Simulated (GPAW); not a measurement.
# Near-edge structure at the P K edge of NbPS (Immm)

What does one-electron theory with a core hole give for the P K edge of NbPS (Immm)?

Main program and level: GPAW 26.7.0; X-ray absorption from dipole matrix elements to empty bands, plane-wave PAW LDA.

## (1) The starting structure

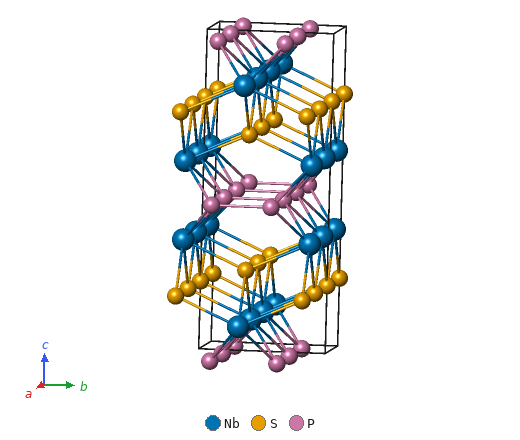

Start, viewed slightly off an axis; niobium blue, sulfur orange, phosphorus pink. 3×1×1 cells are drawn. This picture shows the conventional cell, with its axes. Some periodic images of atoms are drawn too.

## (2) Ground state of the crystal

The ground state comes first: it tells whether the system has a gap, which decides how the excited electron is treated.

File scf.py:

```python
import numpy as np
from ase import Atoms
from ase.parallel import parprint, paropen
from gpaw import GPAW, PW, FermiDirac, Mixer, MixerDif, setup_paths
from gpaw.test import gen
setup_paths.insert(0, '.')
gen('P', name='nch1s', xcname='LDA', corehole=(1, 0, 0), write_xml=True)
from gpaw.mpi import world
world.barrier()

atoms = Atoms('Nb2S2P2',
    cell=[[-1.719, 2.3625, 5.94],
     [1.719, -2.3625, 5.94],
     [1.719, 2.3625, -5.94]],
    scaled_positions=[[0.6232, 0.1232, 0.5],
     [0.3768, 0.8768, 0.5],
     [0.212, 0.212, 0],
     [0.788, 0.788, 0],
     [0.765, 0.5, 0.265],
     [0.235, 0.5, 0.735]],
    pbc=True)
atoms.calc = calc = GPAW(legacy_gpaw=True, mode=PW(430), xc='LDA', setups={4: 'nch1s'},
    kpts={'size': (9, 9, 9), 'gamma': True}, occupations=FermiDirac(0.05),
    charge=0, mixer=Mixer(0.1, 5, 50), maxiter=150,
    convergence={'density': 0.0001}, txt='scf.txt')
energy = atoms.get_potential_energy() + calc.get_reference_energy()
ef = calc.get_fermi_level()
out = dict(energy=energy, fermi=ef, forces=atoms.get_forces().tolist())
parprint(f'all-electron energy {energy:.4f} eV, Fermi level {ef:.4f} eV')
ev = np.array([[calc.get_eigenvalues(k, s) for k in range(len(calc.get_ibz_k_points()))] for s in range(calc.get_number_of_spins())])
out['homo'], out['lumo'], out['counts'] = ev[ev < ef].max(), ev[ev > ef].min(), sorted(set((ev < ef).sum((0, 2)).tolist()))
out['filled'] = (ev[:, 0] < ef).sum(1).tolist()
import json
with paropen('out.json', 'w') as f:
    json.dump(out, f)
```

On the command line:

```console
> OMP_NUM_THREADS=1 mpirun -n 4 gpaw python scf.py
```

Numbers of over 12 decimals in the logs are rounded to 6 here.

What it wrote:

```text
Input parameters:
  convergence: {density: 0.0001}
  kpts: {gamma: True,
         size: (9, 9, 9)}
  maxiter: 150
  mixer: {backend: pulay,
          beta: 0.1,
          method: separate,
          nmaxold: 5,
          weight: 50}
  mode: {ecut: 430.0,
         name: pw}
  occupations: {fixmagmom: False,
                name: fermi-dirac,
                width: 0.05}
  setups: {4: nch1s}

Initialize ...

[... PAW data sets ...]

Reference energy: -247785.439622  # eV

Spin-paired calculation

[... convergence settings ...]
Symmetries present (total): 4
  [... symmetry matrices ...]

729 k-points: 9 x 9 x 9 Monkhorst-Pack grid
125 k-points in the irreducible part of the Brillouin zone
       k-points in crystal coordinates                weights
   0:     0.00000000    0.00000000    0.00000000          1/729
   1:     0.11111111   -0.11111111   -0.11111111          2/729
   2:     0.11111111   -0.11111111    0.00000000          4/729
   3:     0.11111111   -0.11111111    0.11111111          2/729
   4:     0.11111111    0.00000000   -0.11111111          4/729
   5:     0.11111111    0.00000000    0.00000000          4/729
   6:     0.11111111    0.11111111   -0.11111111          2/729
   7:     0.22222222   -0.22222222   -0.22222222          2/729
   8:     0.22222222   -0.22222222   -0.11111111          4/729
   9:     0.22222222   -0.22222222    0.00000000          4/729
          ...
 124:     0.44444444    0.44444444    0.44444444          8/729

Wave functions: Plane wave expansion
  Cutoff energy: 430.000 eV
  Number of coefficients (min, max): 1923, 1967
  Pulay-stress correction: 0.000000 eV/Ang^3 (de/decut=0.000000)
  Using FFTW library
  Wavefunction extrapolation:
    Improved wavefunction reuse through dual PAW basis

Occupation numbers: Fermi-Dirac:
  width: 0.0500  # eV

Eigensolver
   Davidson(niter=2)

Densities:
  Coarse grid: 32*32*32 grid
  Fine grid: 64*64*64 grid
  Total Charge: 0.000000

Density mixing:
  Method: separate
  Backend: pulay
  Linear mixing parameter: 0.1
  old densities: 5
  Width of damping distribution: 1.1
  Damping of long wavelength oscillations: 50

[... Hamiltonian set-up ...]
Number of atoms: 6
Number of atomic orbitals: 42
Number of bands in calculation: 33
Number of valence electrons: 48
Bands to converge: occupied

... initialized

Initializing position-dependent things.

Density initialized from atomic densities
Creating initial wave functions:
  33 bands from LCAO basis set

       S

        P

           Nb

       S Nb

            P

Atomic positions and initial magnetic moments

Positions:
   0 Nb     0.000000    2.362500    1.463616    ( 0.0000,  0.0000,  0.0000)
   1 Nb     1.719000    0.000000    4.476384    ( 0.0000,  0.0000,  0.0000)
   2 S     -0.000000   -0.000000    2.518560    ( 0.0000,  0.0000,  0.0000)
   3 S      0.000000    0.000000    9.361440    ( 0.0000,  0.0000,  0.0000)
   4 P     -0.000000    1.252125    5.940000    ( 0.0000,  0.0000,  0.0000)
   5 P      1.719000    1.110375   -0.000000    ( 0.0000,  0.0000,  0.0000)

Unit cell:
           periodic     x           y           z      points  spacing
  1. axis:    yes   -1.719000    2.362500    5.940000    32     0.1372
  2. axis:    yes    1.719000   -2.362500    5.940000    32     0.1032
  3. axis:    yes    1.719000    2.362500   -5.940000    32     0.0869

  Lengths:   6.619665   6.619665   6.619665
  Angles:  149.897754 138.181212  52.382353

Effective grid spacing dv^(1/3) = 0.1433

iter:   1   -53.117289
iter:   2   -51.509881   -1.03  -1.04
iter:   3   -50.252789   -0.93  -1.14
iter:   4   -50.283471   -2.24  -1.33
iter:   5   -50.094159   -1.39  -1.40
iter:   6   -50.069383   -2.45  -1.91
iter:   7   -50.040235   -2.50  -2.10
iter:   8   -50.041062   -3.49  -2.45
iter:   9   -50.038078c  -3.59  -2.64
iter:  10   -50.038193c  -4.28  -3.02
iter:  11   -50.037903c  -5.25  -3.07
iter:  12   -50.037814c  -5.08  -3.30
iter:  13   -50.037828c  -6.20  -3.50
iter:  14   -50.037810c  -6.47  -3.53
iter:  15   -50.037809c  -6.85  -3.65
iter:  16   -50.037803c  -7.07  -3.83
iter:  17   -50.037802c  -7.16  -4.00c
iter:  18   -50.037802c  -8.11c -4.34c

Converged after 18 iterations.

Dipole moment: (0.000000, -0.000000, -0.000000) |e|*Ang

Energy contributions relative to reference atoms: (reference = -247785.439622)

Kinetic:        +19.198819
Potential:      -27.289146
External:        +0.000000
XC:             -41.734543
Entropy (-ST):   -0.027081
Local:           -0.199391
SIC:             +0.000000
--------------------------
Free energy:    -50.051342
Extrapolated:   -50.037802

Showing only first 2 kpts
 Kpt  Band  Eigenvalues  Occupancy
  0    22      8.95457    2.00000
  0    23      9.89051    1.99824
  0    24     10.29236    0.53742
  0    25     10.40294    0.07737

  1    22      7.93806    2.00000
  1    23      9.36399    2.00000
  1    24     10.57576    0.00254
  1    25     11.46212    0.00000

Fermi level: 10.24230

No gap
No difference between direct/indirect transitions

Forces in eV/Ang:
  0 Nb    0.00000    0.00000    0.17763
  1 Nb    0.00000    0.00000   -0.17763
  2 S     0.00000   -0.00000    0.16130
  3 S     0.00000   -0.00000   -0.16130
  4 P     0.00000   -0.39735    0.00000
  5 P     0.00000    0.39735    0.00000
Scalar-relativistic atomic LDA calculation for P (Phosphorus, Z=15)
Core hole in 1s state (1s occupation: 2.0)
450 radial gridpoints.
|------------------------------------------------|
|------------------------------------------------|
[... the atom generator's iteration count ...]

Energy contributions:
-------------------------
Kinetic:     +341.479749
XC:           -21.839194
Potential:   -660.402537
-------------------------
Total:       -340.761981

state      eigenvalue         ekin         rmax
-----------------------------------------------
1s^2.0 :   -76.281580   106.327718        0.068
2s^2.0 :    -6.362337    15.621703        0.420
2p^6.0 :    -4.575935    14.804944        0.354
3s^2.0 :    -0.515028     2.181743        1.565
3p^3.0 :    -0.205646     1.462587        1.827
-----------------------------------------------
(units: Bohr and Hartree)

Generating PAW setup
Kinetic energy of the core from tauc = 333.550059
Cutoffs:
rc(s)=1.800
rc(p)=1.800
rc(d)=1.800
rc(vbar)=1.620
rc(comp)=1.800
rc(nct)=1.800

Kinetic energy of the core states: 332.728503
Charge: 0.0
Core electrons: 10.0
Valence electrons: 5.0
Pseudo-core charge: 0.181656
Shape function alpha=3.086
Pseudo-electron charge 5.454854
state    eigenvalue         norm
--------------------------------
3s(2) :    -0.515028     1.126397
*s    :     0.484972
3p(3) :    -0.205646     1.006802
*p    :     0.794354
*d    :     0.000000
--------------------------------

Diagonalizing with gridspacing h=0.050

state   all-electron     PAW
-------------------------------
3s:      -0.515028    -0.515337
3p:      -0.205646    -0.205904
*d:                    0.038554
*f:                    0.072541
-------------------------------
all-electron energy -247835.4774 eV, Fermi level 10.2423 eV
```

The job ended after 63 s (4 MPI ranks of Arm Neoverse V2, shared host; peak memory 0.27 GiB).

The mesh shows no gap, so the system is treated as a metal and the core electron is put at the Fermi level (neutral cell).

## (3) Reference energy of the supercell

The photon energy needs a difference of total energies, so the cell and mesh of the coming hole run are first run without a hole.

Changes to scf.py since step 2:

```diff
@@ -10,15 +10,33 @@
 
-atoms = Atoms('Nb2S2P2',
-    cell=[[-1.719, 2.3625, 5.94],
-     [1.719, -2.3625, 5.94],
-     [1.719, 2.3625, -5.94]],
-    scaled_positions=[[0.6232, 0.1232, 0.5],
-     [0.3768, 0.8768, 0.5],
-     [0.212, 0.212, 0],
-     [0.788, 0.788, 0],
-     [0.765, 0.5, 0.265],
-     [0.235, 0.5, 0.735]],
+atoms = Atoms('Nb8S8P8',
+    cell=[[1.719, 2.3625, 5.94],
+     [-6.876, 0, 0],
+     [-1.719, -7.0875, 5.94]],
+    scaled_positions=[[0.4348, 0.1558, 0.8116],
+     [0.9348, 0.4058, 0.3116],
+     [0.4348, 0.6558, 0.8116],
+     [0.9348, 0.9058, 0.3116],
+     [0.5652, 0.8442, 0.1884],
+     [0.0652, 0.0942, 0.6884],
+     [0.5652, 0.3442, 0.1884],
+     [0.0652, 0.5942, 0.6884],
+     [0.318, 0.053, 0.106],
+     [0.818, 0.303, 0.606],
+     [0.318, 0.553, 0.106],
+     [0.818, 0.803, 0.606],
+     [0.182, 0.197, 0.394],
+     [0.682, 0.447, 0.894],
+     [0.182, 0.697, 0.394],
+     [0.682, 0.947, 0.894],
+     [0.8825, 0.19125, 0.1175],
+     [0.3825, 0.44125, 0.6175],
+     [0.8825, 0.69125, 0.1175],
+     [0.3825, 0.94125, 0.6175],
+     [0.1175, 0.80875, 0.8825],
+     [0.6175, 0.05875, 0.3825],
+     [0.1175, 0.30875, 0.8825],
+     [0.6175, 0.55875, 0.3825]],
     pbc=True)
-atoms.calc = calc = GPAW(legacy_gpaw=True, mode=PW(430), xc='LDA', setups={4: 'nch1s'},
-    kpts={'size': (9, 9, 9), 'gamma': True}, occupations=FermiDirac(0.05),
+atoms.calc = calc = GPAW(legacy_gpaw=True, mode=PW(430), xc='LDA', setups={16: 'nch1s'},
+    kpts={'size': (3, 3, 2), 'gamma': True}, occupations=FermiDirac(0.1),
     charge=0, mixer=Mixer(0.1, 5, 50), maxiter=150,
```

What it wrote:

```text
Input parameters:
  convergence: {density: 0.0001}
  kpts: {gamma: True,
         size: (3, 3, 2)}
  maxiter: 150
  mixer: {backend: pulay,
          beta: 0.1,
          method: separate,
          nmaxold: 5,
          weight: 50}
  mode: {ecut: 430.0,
         name: pw}
  occupations: {fixmagmom: False,
                name: fermi-dirac,
                width: 0.1}
  setups: {16: nch1s}

Initialize ...

[...]
3s(2) :    -0.515028     1.126397
*s    :     0.484972
3p(3) :    -0.205646     1.006802
*p    :     0.794354
*d    :     0.000000
--------------------------------

Diagonalizing with gridspacing h=0.050

state   all-electron     PAW
-------------------------------
3s:      -0.515028    -0.515337
3p:      -0.205646    -0.205904
*d:                    0.038554
*f:                    0.072541
-------------------------------
all-electron energy -991341.9754 eV, Fermi level 10.2314 eV
[key lines of the parts left out:]
Converged after 21 iterations.
Dipole moment: (-0.000000, -0.000000, 0.000000) |e|*Ang
Free energy:   -200.418150
Fermi level: 10.23143
```

It took 1.8 min on 4 MPI ranks; peak memory 0.35 GiB; 7.3 min of CPU time.

Reference energy: -991341.975 eV with the cores included.

[end of part 1 of 2]

[Banner, clock and machine lines of the logs are left out without a mark of their own.]

[Logs are printed without paths, hosts, clocks, repeated set-up lines and the standing remarks that a program may print on its own settings, such as how far it seeks lower states.]

[Hosts, paths, dates, database ids (printed as entryN), source tags and the programs' standing remarks are cut or masked in the printed files.]

[Lists of maxima count a maximum above −3 eV only where it reaches 4 % of the highest in the window and stands out from its surroundings by 2 % of it (1.5 % where it reaches 55 %); shoulders and weaker maxima are passed over, and of the rest the first, up to two pre-edge ones and the few strongest are named.]
